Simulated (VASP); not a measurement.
# How Cu expands on heating

Copper (Cu, space group Fm3̄m, No. 225), a = 3.564 Å. Computed with PBEsol phonons from VASP in the quasi-harmonic approximation.

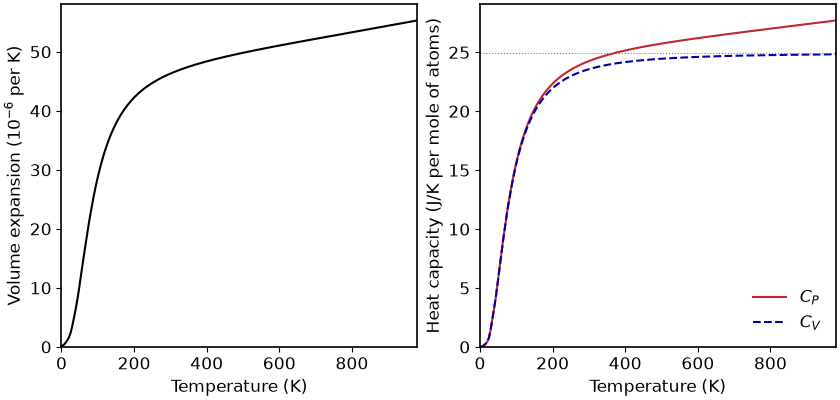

At 300 K the volume grows by 46.3 × 10⁻⁶ per kelvin, which is 15.4 × 10⁻⁶ for a length. At 980 K the heat capacity at constant pressure exceeds that at constant volume by 2.9 J/K per mole of atoms. The quasi-harmonic approximation behind this lets the phonons depend on the volume and on nothing else, which fails near melting.

Wall times in the study that this comes from, which may hold more runs than are used here (VASP, PBEsol, Cu, cutoff 400 eV), all on 16 MPI ranks of AMD EPYC 9R45 (Zen 5), shared host:

| run | atoms | k-mesh | supercell | runs | wall time |
| --- | --- | --- | --- | --- | --- |
| cell relaxation | 1 | 16×16×16 | – | 8 | 1.4 to 3.4 s each |
| finite displacements | 64 in the unit cell | 4×4×4 | 4×4×4 | 6 | 18 to 21 min each |
